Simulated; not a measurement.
## Bands by layer and vacuum level of trilayer T-CdBr2

How far below the vacuum do the levels of trilayer T-CdBr2 lie, and where along the normal do they sit? Spin–orbit coupling is left out of the bands unless a step names it.

Calculated with an electronic-structure code; DFT, LDA, plane-wave PAW, default files, scalar-relativistic, in the first sound run; inputs show where later runs differ.

### 1. The starting structure

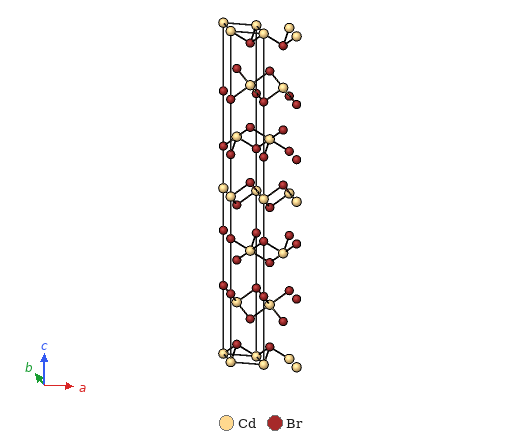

The starting structure, seen slightly off an axis (cadmium orange, bromine red). 2×1×1 cells are drawn. This picture shows the conventional cell, with its axes. Bonds to atoms that aren't drawn are left out. Some periodic images of atoms are drawn too.

### 2. The crystal that the slab is cut from

The crystal itself, as given and without relaxation, is the reference for what the surface changes.

File input.yaml:

```yaml
crystal:
  lattice:
    - [2.0092495151, 1.1600407484, 13.2274039252]
    - [-2.0092495151, 1.1600407484, 13.2274039252]
    - [0.0, -2.3200814968, 13.2274039252]
  atoms:
    - { symbol: Cd, position: [0.5, 0.5, 0.5] }
    - { symbol: Cd, position: [0.0, 0.0, 0.0] }
    - { symbol: Br, position: [0.37274338, 0.37274338, 0.37274338] }
    - { symbol: Br, position: [0.62725662, 0.62725662, 0.62725662] }
    - { symbol: Br, position: [0.79392448, 0.79392448, 0.79392448] }
    - { symbol: Br, position: [0.20607552, 0.20607552, 0.20607552] }
kpoints:
  mp_grid: { grid: [8, 8, 8] }
scf:
  occupations: { method: fermi_dirac, width: 0.02 }
  n_extra_bands: 12
hamiltonian:
  xc: lda
  pseudopotentials: { kind: paw }
output:
  forces: true
  stress: true
  efg: { contact_densities: true }
  dos:
    projected: true
    de: 0.05
    e_range: [-30, 12]
    nscf_kmesh: { grid: [12, 12, 12] }
```

Launch:

```sh
> dft run input.yaml --threads 2 --pin off --max-ram 6144MiB --backend cpu --events-out ev --progress --plain --runs-dir out
```

Numbers of over 12 decimals in the logs are rounded to 6 here.

The program printed:

```text
basis.fft_grid_basis auto: the FFT boxes are laid along the combinations [[1, 0, -1], [0, 1, -1], [0, 0, 1]] of the cell's own vectors, 4.018, 4.018 and 13.429 Å long. The dense box has 27×27×90 points. Along the cell's own vectors, as sized, it would have 90×90×90, 11.11 times as many. Of the 12 symmetry operations that the crystal satisfies within crystal.symmetry.tolerance (time reversal apart; of a slab, those th [...]
scf.n_extra_bands = 12 over 34 filled bands (N_el = 68.0): the run solves 46 bands
Cd: output.efg is read without spin–orbit coupling, which moves field gradients at and beside such atoms by some per cent and up to a factor of two; PAW files take it under magnetization.noncollinear and magnetization.spin_orbit
Engine: dft, aarch64-unknown-linux-gnu
Pseudopotentials: kind: paw
Pseudopotential: Cd, paw, valence charge 20, recommended cutoff 420 eV (normal), Cd.paw
Pseudopotential: Br, paw, valence charge 7, recommended cutoff 420 eV (normal), Br.paw
Functional definition: SPW92
  exchange = slater_x
  correlation = pw_c
Crystal: 6 atoms, lattice volume = 184.983 Å³
Basis set: ecut = 420 eV, 3633 PW (Γ), FFT grids on a1−a3, a2−a3, a3
Bands: 46, of which v1, the nominal top of the filled ones, is band 34 counted from 1 (33 counted from 0)
Symmetry: 12 space group operations
Space group: R-3m (ITA 166), of the structure as read, at distance tolerance 5.7e-5 Å
k-points: 65 of 512
Non-local potential: Cd, projectors of the file, l = 0: 3, l = 1: 2, l = 2: 2, l = 3: 1
Non-local potential: Br, projectors of the file, l = 0: 2, l = 1: 2, l = 2: 2
PAW form: soft (Blöchl's): semilocal exchange-correlation on the pseudo side does not see the compensation charge
PAW frozen core: Cd, regenerated for the run's functional, and the local potential with it (the file was generated under x = pbe(κ = 0.804, μ = 0.219515), c = pbe(β = 0.066725))
PAW frozen core: Br, regenerated for the run's functional, and the local potential with it (the file was generated under x = pbe(κ = 0.804, μ = 0.219515), c = pbe(β = 0.066725))
PAW one-centre angular grid: Cd, 590 points (default); XC on 64 Gauss nodes
PAW one-centre angular grid: Br, 110 points (default); XC on 64 Gauss nodes
Initial density: superposition of atomic densities (neutral atoms: chi_scale 0, normalization atom), corrected by the library's trained network
Initial wavefunctions: pseudopotential atomic-orbital guess
Functional: x = slater, c = lda
SCF iter   1: F=—  HF=-27015.987670 eV  |F-HF|=—  |Δ(HF+E_count)|=         —  Δρ=6.21e-3  dr2=4.73e-2  ethr=1.77e-3  ⟨swp⟩=8.7  Hψ=14415  notcnv=0  defer=24
preconditioner: auto → Resta (q_TF=auto, 2.309 Å⁻¹)  ε∞=3.4  [insulator: Δε(μ)=2.549 eV  Ē_g=12.623 eV  σ=0.020 eV  W_gap=1.00  n_scr=44 (ndim 8)  ℏωp=19.7 eV  f_vac=0.146  D(μ)=0.00/eV (n_scr^D=0)  ε∞_Penn≈3.4]
SCF iter   2: F=—  HF=-27015.976127 eV  |F-HF|=—  |Δ(HF+E_count)|=   1.15e-2  Δρ=2.70e-3  dr2=1.31e-2  ethr=6.95e-5  ⟨swp⟩=2.8  Hψ=6329  notcnv=0  defer=484
SCF iter   3: F=—  HF=-27015.973068 eV  |F-HF|=—  |Δ(HF+E_count)|=   3.06e-3  Δρ=9.96e-4  dr2=1.21e-3  ethr=1.92e-5  ⟨swp⟩=2.0  Hψ=3482  notcnv=0  defer=488
SCF iter   4: F=—  HF=-27015.972877 eV  |F-HF|=—  |Δ(HF+E_count)|=   1.90e-4  Δρ=1.89e-4  dr2=8.23e-5  ethr=1.77e-6  ⟨swp⟩=2.0  Hψ=3514  notcnv=0  defer=488
SCF iter   5: F=—  HF=-27015.972881 eV  |F-HF|=—  |Δ(HF+E_count)|=   3.49e-6  Δρ=3.46e-5  dr2=3.57e-6  ethr=1.21e-7  ⟨swp⟩=2.1  Hψ=3322  notcnv=0  defer=488
SCF iter   6: F=—  HF=-27015.972882 eV  |F-HF|=—  |Δ(HF+E_count)|=   1.22e-6  Δρ=1.27e-5  dr2=5.48e-7  ethr=5.24e-9  ⟨swp⟩=2.3  Hψ=4410  notcnv=0  defer=488
SCF iter   7: F=-27015.972882 eV  HF=-27015.972882 eV  |F-HF|=1.06e-8  |Δ(HF+E_count)|=   2.40e-8  Δρ=3.97e-6  dr2=3.08e-8  ethr=1.47e-10  ⟨swp⟩=10.9  Hψ=15137  notcnv=0
SCF 1 converged in 7 iterations: F = -27015.972882 eV  dr2 = 3.08e-8
  greatest PAW one-centre occupation: 1.000 electrons in one spin orbital (limit 2), on the Cd atom at site 1 (counted from 0), in its partial waves of l = 0
NSCF: frozen V_eff on 189 k-points
SCF converged after 7 iterations
Free energy (F): -27015.972882 eV
Harris-Foulkes:  -27015.972882 eV  (|F-HF|=1.06e-8)
Internal energy: -27015.972882 eV  (E = F + TS)
E sigma→0 (E₀):  -27015.972882 eV
Fermi energy:    4.468047 eV
--- Per-component energies (eV) ---
  E_band       = -1202.024123
  E_kinetic    = 1541.592983
  E_local      = -10936.941537  (includes V_loc(G=0)·N_el)
  E_nonlocal   = 371.534394
  E_hartree    = 4907.776530
  E_xc         = -1392.028894
  E_vxc        = -857.272707  (∫ρ·V_xc dr)
  E_paw        = -16540.932921  (= ΣΔE_a)
  E_vpaw       = -1136.492099  (= ΣTr[D̂ρ^β])
  E_aug_tail   = 0.000023  (compensation charges beyond the density's cutoff)
  E_ewald      = -4969.332643
  E_core_change = 2.359183  (= ΣΔE_core)
  E_smearing   = -0.000000  (= −TS)
  E_closure    = 0.000000  (closes the sum)
  Σ components = -27015.972882   (vs F -27015.972882, Δ=0.00e0)
--- Forces (eV/Å), atoms counted from 1 ---
  atom   1  Cd     0.00000000     0.00000000     0.00000000
  atom   2  Cd     0.00000000    -0.00000000     0.00000000
  atom   3  Br     0.00000000     0.00000000    -0.34065151
  atom   4  Br    -0.00000000    -0.00000000     0.34065151
  atom   5  Br     0.00000000     0.00000000     0.34184247
  atom   6  Br    -0.00000000    -0.00000000    -0.34184247
  max |Σ_I F_I| component: 5.55e-17 eV/Å
--- Stress (GPa, compression-positive) ---
       -3.088955       0.000000      -0.000000
        0.000000      -3.088955      -0.000000
       -0.000000      -0.000000      -2.735058
  P = ⅓ Tr σ = -2.9710 GPa (-29.710 kbar)
--- PAW observables at the nuclei: V_zz in 10²¹ V/m², potentials from the cell's mean, atoms counted from 1 ---
  atom   1  Cd V_zz =    +0.904303   η = 0.0000   by run symmetry: allowed
            electrostatic potential = -7701.764871 V   contact ρ = 1031694.547362 e/Å³
  atom   2  Cd V_zz =    +0.890326   η = 0.0000   by run symmetry: allowed
            electrostatic potential = -7701.766014 V   contact ρ = 1031694.580309 e/Å³
  atom   3  Br V_zz =    -5.158547   η = 0.0000   by run symmetry: allowed
            electrostatic potential = -4906.719626 V   contact ρ = 291869.748857 e/Å³
  atom   4  Br V_zz =    -5.158547   η = 0.0000   by run symmetry: allowed
            electrostatic potential = -4906.719626 V   contact ρ = 291869.748857 e/Å³
  atom   5  Br V_zz =    -5.235929   η = 0.0000   by run symmetry: allowed
            electrostatic potential = -4906.720158 V   contact ρ = 291869.750452 e/Å³
  atom   6  Br V_zz =    -5.235929   η = 0.0000   by run symmetry: allowed
            electrostatic potential = -4906.720158 V   contact ρ = 291869.750452 e/Å³
--- Band table (eV; the first three rows and the last of 65) ---
  k-point 0: bands = [... 30 lower, 3.0701, 3.0701, 3.1394, 3.1394, 5.7239, 6.7863, 8.1795, 8.2904, ... 8 higher]
  k-point 1: bands = [... 30 lower, 2.7388, 2.9602, 3.0621, 3.1275, 6.3199, 7.0208, 8.7418, 8.8576, ... 8 higher]
  k-point 2: bands = [... 30 lower, 2.3685, 2.9820, 3.0289, 3.0804, 7.0960, 7.1047, 8.8567, 9.5009, ... 8 higher]
  k-point 64: bands = [... 30 lower, 3.1073, 3.1073, 3.1075, 3.1075, 6.2532, 6.2616, 8.2610, 8.2661, ... 8 higher]
```

It took 44 s on 2 threads of Arm Neoverse V1, shared host; peak memory 0.86 GiB.

In the SCF lines HF is the Harris–Foulkes energy and dr2 the Hartree energy of the density residual, in eV; the loop may stop once dr2 is under the threshold and the program's other checks hold. Hψ counts applications of the Hamiltonian.

This step gave:

| Quantity | Value |
| --- | --- |
| free energy | -27015.9729 eV |
| Fermi energy | 4.468 eV |
| symmetry operations | 12 |
| pressure | -2.971 GPa |
| gap on the k-mesh | 2.584 eV |
| zero of energy | valence-band maximum |
| share of occupied states in no projected shell | 0.008 of the occupied states in the window |

Recipe: projected DOS times atomic cross section and asymmetry factor (unpolarised light, 54.7° from the beam), occupied states only, Fermi edge at 20 K, a Lorentzian width of 0.1 eV growing by 0.08 eV per eV of binding energy, and a resolution of 0.2 eV. Curves are cut 10 eV under the photon energy, above any shell that the free atom's threshold puts out of reach, or at the lower edge of the window: 11.2 eV at 21.2 eV, 15.2 eV at 100 eV, 15.2 eV at 1486.7 eV, 15.2 eV at 2984.3 eV and 15.2 eV at 9251.7 eV. Matrix elements of the solid and inelastic losses aren't modelled, nor non-dipole terms, which matter above 3 keV.

Share of each shell in the spectrum's area (%), by photon energy:

```
shell  21.2 eV  100 eV  1486.7 eV  2984.3 eV  9251.7 eV
Cd 5s      0.0     1.0        0.7        1.2        3.2
Cd 4d     21.4    57.0       63.3       50.9       24.9
Br 4s      0.0    18.5       12.1       19.8       43.6
Br 4p     78.5    23.5       23.9       28.1       28.2
```

Cross sections used, in Mb an electron:

```
shell  21.2 eV  100 eV  1486.7 eV  2984.3 eV  9251.7 eV
Cd 5s   0.0084   0.020     3.6e-4     1.0e-4     1.0e-5
Cd 4d     0.96   0.086     0.0026     3.3e-4     6.4e-6
Br 4s        -   0.072     0.0013     3.3e-4     2.9e-5
Br 4p      3.2   0.032     8.7e-4     1.6e-4     6.5e-6
```

[end of part 1 of 4]

[Logs are printed without paths, hosts, clocks, repeated set-up lines and the standing remarks that a program may print on its own settings, such as how far it seeks lower states.]

[Hosts, paths, dates, database ids (printed as entryN), source tags and the programs' standing remarks are cut or masked in the printed files.]

[Maps of the electrostatic potential energy from the program leave out the sawtooth potential of an applied field or a dipole correction, so their vacuum need not be flat; work functions include it.]
